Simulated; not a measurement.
# Run report: C4H2F2Ge (charge −2), single-point calculation

C4H2F2Ge, charge −2, computed with RKS revPBE0/cc-pVDZ.

Some settings of this run were made unusual or wrong on purpose. The geometry comes from this level: PBE0-D4/def2-TZVP. Figures and captions count atoms from 1; the log counts them from 0 in places.

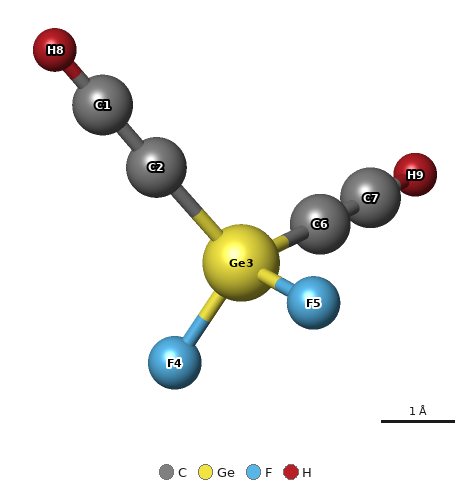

*The structure (ball-and-stick view, seen at a tilt; atoms are numbered from 1 in the order of the input). Sticks mark near contacts.*

Bond lengths as drawn: C–C 1.20 Å, C–Ge 1.87 Å, C–H 1.07 Å and F–Ge 1.71 Å.

Input file:
```yaml
crystal:
  periodic: [false, false, false]
  atoms:
    - {symbol: C, position_ang: [0.431120, -2.675429, -0.155044]}
    - {symbol: C, position_ang: [0.331396, -1.504639, -0.412069]}
    - {symbol: Ge, position_ang: [0.170585, 0.323646, -0.779526]}
    - {symbol: F, position_ang: [-0.933455, 0.538371, -2.074124]}
    - {symbol: F, position_ang: [1.669656, 0.907823, -1.373269]}
    - {symbol: C, position_ang: [-0.368619, 1.385642, 0.664403]}
    - {symbol: C, position_ang: [-0.713478, 2.049931, 1.605972]}
    - {symbol: H, position_ang: [0.520580, -3.714499, 0.068433]}
    - {symbol: H, position_ang: [-1.019384, 2.642853, 2.438124]}
basis:
  gaussian: {orbitals: cc-pVDZ}
total_charge: -2
hamiltonian: {xc: {name: revPBE0}}
output: {forces: true}
```

Run on 4 threads of AMD EPYC, 15 GiB of memory available, shared host.

Run as:
```bash
dft run in.yaml --threads 4 --pin off --events-out ev --progress --plain --max-ram 11315MiB
```

Log:
```
Functional definition: revPBE0
  name "revPBE0"
  cite "Zhang & Yang, Phys. Rev. Lett. 80, 890 (1998) doi:10.1103/PhysRevLett.80.890"
  cite "Adamo & Barone, J. Chem. Phys. 110, 6158 (1999) doi:10.1063/1.478522"
  cite "Perdew, Burke & Ernzerhof, Phys. Rev. Lett. 77, 3865 (1996) doi:10.1103/PhysRevLett.77.3865"
  parameter a = 0.25
  parameter kappa = 1.245
  parameter beta = 0.06672455060314922
  exchange = (1 - a)*pbe_x(kappa = kappa, mu = beta*pi^2/3) + a*exact_x
  correlation = pbe_c(beta = beta)
1205 factors; integrals over basis functions are off by at most 1.2e-3 eV
mean field evaluation 1: about -66102.5711 eV, gradient 6.3e1 eV
mean field evaluation 2: about -66063.8584 eV, gradient 1.3e2 eV
mean field evaluation 4: about -66113.0211 eV, gradient 1.6e1 eV
mean field evaluation 8: about -66113.8003 eV, gradient 1.1e0 eV
mean field evaluation 16: about -66113.8055 eV, gradient 2.8e-2 eV
mean field evaluation 32: about -66114.0461 eV, gradient 5.6e-1 eV
mean field -66114.13386071 eV, -2429.6496056116 hartree, gradient 1.6e-5 eV, S^2 0.000000; 3 other end points of the search recorded, 0 dependent functions left out
the calculation of the forces begins
reference -66114.13389479 eV, -2429.6496068642 hartree; 39, 39 occupied and 82, 82 virtual orbitals, 1205 factors
Total energy: -66114.13389479 eV, -2429.6496068642 hartree
Atom 0 at     0.431120    -2.675429    -0.155044 Å, force     0.602701    -6.496473     1.250689 eV/Å
Atom 1 at     0.331396    -1.504639    -0.412069 Å, force    -0.649214     6.715420    -1.206388 eV/Å
Atom 2 at     0.170585     0.323646    -0.779526 Å, force    -1.362646    -2.757192     6.518547 eV/Å
Atom 3 at    -0.933455     0.538371    -2.074124 Å, force    -1.188721     1.143275    -3.842828 eV/Å
Atom 4 at     1.669656     0.907823    -1.373269 Å, force     2.593945     1.684601    -2.836800 eV/Å
Atom 5 at    -0.368619     1.385642     0.664403 Å, force     1.948837    -4.010195    -5.204592 eV/Å
Atom 6 at    -0.713478     2.049931     1.605972 Å, force    -1.895517     3.816326     5.096414 eV/Å
Atom 7 at     0.520580    -3.714499     0.068433 Å, force     0.007257    -0.179617     0.063453 eV/Å
Atom 8 at    -1.019384     2.642853     2.438124 Å, force    -0.056642     0.083854     0.161505 eV/Å
Dipole moment:     0.156913     0.317432    -0.750070 e Å
```

Outcome:

```csv
quantity,value
outcome,converged
total energy,−66114.1339 eV
SCF solution under orbital rotations,stable
largest force (length of the vector),7.208 eV/Å
wall time,3.6 s (CPU time 12 s)
peak memory,0.32 GiB
```

The input was spoiled on purpose: charge. The run converged all the same; its numbers are those of the faulty input and shouldn't be used.
